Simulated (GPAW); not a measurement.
# Quasiparticle gap of SnTe (Fm-3m) in GPAW, part 2 of 2

Aim: the G0W0 gap of SnTe (Fm-3m) on PBE, step by step.

GPAW 26.7.0; PBE and many-body steps on it, plane waves. Known limits of the many-body steps: not at the basis limit; model gap, bands may invert with spin-orbit coupling; no spin-orbit coupling; coarse k mesh.

So far. Step 3 (Bands along the symmetry lines): The gap is 0.105 eV, as in the run before at this level. Step 4 (Empty states on the mesh, 4×4×4 mesh, 270 bands): On this mesh the gap is 0.105 eV.

The database entry behind the starting cell differs from later determinations by our own check (about 0.3 % short), so it need not match the best structure at ambient conditions.

## (5) Screening and self-energy, 4×4×4 mesh, 260 bands, screening to 150 eV

G0W0 replaces the xc potential by the self-energy, built once from these orbitals. Only a window of levels is corrected, while the sums run over the empty bands that the input names.

This step: G0W0 on PBE, plane waves, PAW.

run.py reads:

```python
import json
import numpy as np
from gpaw.mpi import world
from gpaw.response.g0w0 import G0W0

gw = G0W0('full.gpw',
    filename='gw',
    kpts=[0, 7],
    bands=(8, 12),
    ecut=150,
    nbands=260,
    integrate_gamma='WS',
    ppa=True)
gw.calculate()
res = {mode: {k: v for k, v in r.items() if k != 'sigma_eskwn'}
       for mode, r in gw.all_results.items()}

if world.rank == 0:
    with open('result.json', 'w') as f:
        json.dump(res, f, default=lambda x: x.tolist())
```

The run is started by

```console
$ mpirun -n 4 gpaw python run.py
```

Numbers of over 12 decimals in the logs are rounded to 6 here.

Log:

```text
Using integrator: PointIntegrator
FrequencyGridDescriptor(from 0.000+0.000j to 0.000+27.211j eV, 2 points)
Nonperiodic BCs:  [False False False]
Using integrator: PointIntegrator
FrequencyGridDescriptor(from 0.000+0.000j to 0.000+27.211j eV, 2 points)
Nonperiodic BCs:  [False False False]
  ___  _ _ _
 |   || | | |
 | | || | | |
 |__ ||_____|
 |___|

BZ k-points: Symmetries present (total): 48

  [... matrices ...]
64 k-points: 4 x 4 x 4 Monkhorst-Pack grid + [1/8,1/8,1/8]
8 k-points in the irreducible part of the Brillouin zone
       k-points in crystal coordinates                weights
   0:     0.00000000    0.00000000    0.00000000          1/64
   1:     0.25000000    0.25000000    0.00000000          6/64
   2:     0.25000000    0.25000000    0.25000000          8/64
   3:     0.50000000    0.25000000   -0.25000000          6/64
   4:     0.50000000    0.25000000    0.25000000         12/64
   5:     0.50000000    0.50000000    0.00000000          3/64
   6:     0.50000000    0.50000000    0.25000000         24/64
   7:     0.50000000    0.50000000    0.50000000          4/64

Distributing spins, k-points and bands (1 x 2 x 4) over 4 processes
Number of blocks: 1

Quasi particle states:
k-points (IBZ indices): [0, 7]
Band range: (8, 12)
  [... matrices ...]
Computational parameters:
Plane wave cut-off: 150 eV
Number of bands: 260
Coulomb cutoff: None
Broadening: 0.1 eV

fxc modes: GW
Kernel: RPA
Using Godby-Needs plasmon-pole approximation:
  Fitting energy: i*E0, E0 = 1.000 Hartree
Summing all q:

Calculating screened Coulomb potential
No Coulomb truncation
FrequencyGridDescriptor(from 0.000+0.000j to 0.000+27.211j eV, 2 points)
Removing empty qpoint cache files...

Calculating chi0 body with:
    Ground state adapter containing:
    Number of spins: 1
    Number of kpoints: 64
    Number of irreducible kpoints: 8
    Number of completely occupied states: 10
    Number of partially occupied states: 10
    Occupied states memory: 2.109375 M / cpu

    Linear response parametrization:
    q_c: [0.0, 0.0, 0.0]
    Number of frequency points: 2
    Planewave cutoff: 150.0
    Number of bands: 260
    Number of planewaves: 259
    Broadening (eta): 1e-06
    comm.size: 4
    kncomm.size: 4
    blockcomm.size: 1

    Memory estimate of potentially large arrays:
        chi0_wGG: 2.047150 M / cpu
Integrating chi0 body.

Symmetries of q_c:
    Direct symmetries (Uq -> q): 48
    Indirect symmetries (TUq -> q): 0
In total 48 allowed symmetries.

  [... matrices ...]
8 groups of equivalent kpoints. 87.5% reduction.

Integral kind: response function
Integrating chi0 head and wings.

Symmetries of q_c:
    Direct symmetries (Uq -> q): 48
    Indirect symmetries (TUq -> q): 0
In total 48 allowed symmetries.

  [... matrices ...]
8 groups of equivalent kpoints. 87.5% reduction.

Integral kind: response function wings

Calculating chi0 body with:
    Ground state adapter containing:
    Number of spins: 1
    Number of kpoints: 64
    Number of irreducible kpoints: 8
    Number of completely occupied states: 10
    Number of partially occupied states: 10
    Occupied states memory: 2.109375 M / cpu

    Linear response parametrization:
[... the further q-points ...]

Results:
f:      Occupation numbers
eps:     KS-eigenvalues [eV]
vxc:     KS vxc [eV]
exx:     Exact exchange [eV]
sigma:   Self-energies [eV]
dsigma:  Self-energy derivatives
Z:       Renormalization factors
qp:      QP-energies [eV]

k-point 0 (0): (0.000, 0.000, 0.000)                GW
band       f     eps     vxc     exx   sigma  dsigma       Z      qp
                                                                   GW
   8   1.000   4.305 -13.355 -15.236   1.423  -0.314   0.761   3.956
   9   1.000   4.305 -13.355 -15.236   1.423  -0.314   0.761   3.956
  10   0.000   9.802 -12.782  -7.997  -4.861  -0.334   0.750   9.745
  11   0.000   9.802 -12.782  -7.997  -4.861  -0.334   0.750   9.745

k-point 1 (7): (0.500, 0.500, 0.500)                GW
band       f     eps     vxc     exx   sigma  dsigma       Z      qp
                                                                   GW
   8   1.000   4.645 -13.655 -15.312   1.206  -0.305   0.766   4.299
   9   1.000   6.467 -11.454 -10.547  -1.174  -0.281   0.780   6.258
  10   0.000   6.573 -14.338 -12.059  -2.414  -0.289   0.776   6.467
  11   0.000   6.817 -11.564  -8.539  -3.339  -0.290   0.775   6.574
```

The job ended after 64 s (4 MPI ranks of AMD EPYC 9R45, shared host; peak memory 1.4 GiB).

Numbers from this step:

```
G0W0 gap on the points computed              : 0.2085 eV
least direct G0W0 gap on the computed points : 0.2085 eV
Z at the valence top                         : 0.7804
Z at the conduction bottom                   : 0.7760
starting gap on the mesh                     : 0.1055 eV
k of the valence top                         : 0.5, 0.5, 0.5
k of the conduction bottom                   : 0.5, 0.5, 0.5
```

The gap on the mesh goes from 0.11 eV to 0.21 eV, a correction of +0.10 eV.

Limits: finite bands, cutoff and mesh; model gap, bands may invert with spin-orbit coupling; no spin-orbit coupling; coarse k mesh. v1 is the top filled band, c1 the lowest empty one. The levels before and after the correction (eV, zero at the valence-band top of each column):

```
           conduction bottom  valence top
Kohn-Sham               0.11         0.00
     G0W0               0.21         0.00
```

```
                      level  energy (eV)
Kohn-Sham  (0.5 0.5 0.5) v2       -1.822
Kohn-Sham  (0.5 0.5 0.5) v1        0.000
Kohn-Sham  (0.5 0.5 0.5) c1        0.105
Kohn-Sham  (0.5 0.5 0.5) c2        0.350
     G0W0  (0.5 0.5 0.5) v2       -1.959
     G0W0  (0.5 0.5 0.5) v1        0.000
     G0W0  (0.5 0.5 0.5) c1        0.208
     G0W0  (0.5 0.5 0.5) c2        0.316
```

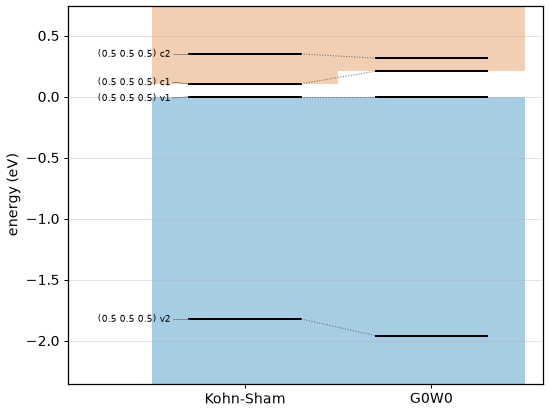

Levels before and after the correction. Shaded: valence and conduction bands.

## (6) Where the time went

Times are wall times on 4 MPI ranks of AMD EPYC 9R45, shared host, good to a factor of about two.

```
                          step   time  share  memory (GiB)
                  ground state  3.6 s    5 %          0.62
bands along the symmetry lines  4.6 s    6 %          0.74
      empty states on the mesh  5.2 s    7 %           1.1
     screening and self-energy   64 s   83 %           1.4
```

## (7) Outcome

```yaml
pbe_gap: 0.11 eV, direct
g0w0_gap_on_the_mesh: 0.21 eV
gw_settings: 4×4×4 mesh, 260 bands, screening to 150 eV, Godby-Needs plasmon pole
known_limits: not at the basis limit; model gap, bands may invert with spin-orbit coupling; no spin-orbit coupling; coarse k mesh
```

In words: G0W0 moves the gap on the mesh from 0.11 eV to 0.21 eV (+0.10 eV), with Z of 0.78 and 0.78 at the edges. Only 2 of the mesh's irreducible points were corrected, so a valley elsewhere could overtake. The dearest step here is «screening and self-energy». Bands and cutoff are finite, so the gap is not at the basis limit. The miss can reach some tenths of an eV and take either sign; the mesh is an error of its own. These stock PAW sets were not made for GW; the filled d or f shell of Te lies in the frozen core, which bears on start and correction. In the G0W0 run levels were corrected at 2 k points alone, so a gap called «on the mesh» is the least over those, and an edge elsewhere would be missed. The 4×4×4 mesh is coarse for this cell, which bears on the long-range parts of exchange and screening. With atoms this heavy and so narrow a gap, spin-orbit coupling can invert the bands. These scalar-relativistic gaps are then model values, not to be set against experiment, and a spin-orbit change taken from DFT can't simply be added.

[Paths, hosts, dates, memory and timing lines, banners, echoed tables and standing remarks are left out of the program output.]

[Logs are printed without paths, hosts, clocks, repeated set-up lines and the standing remarks that a program may print on its own settings, such as how far it seeks lower states.]

[Runs of the session that timed out or met a known fault of the program may be left out.]

[Hosts, paths, dates, database ids (printed as entryN), source tags and the programs' standing remarks are cut or masked in the printed files.]
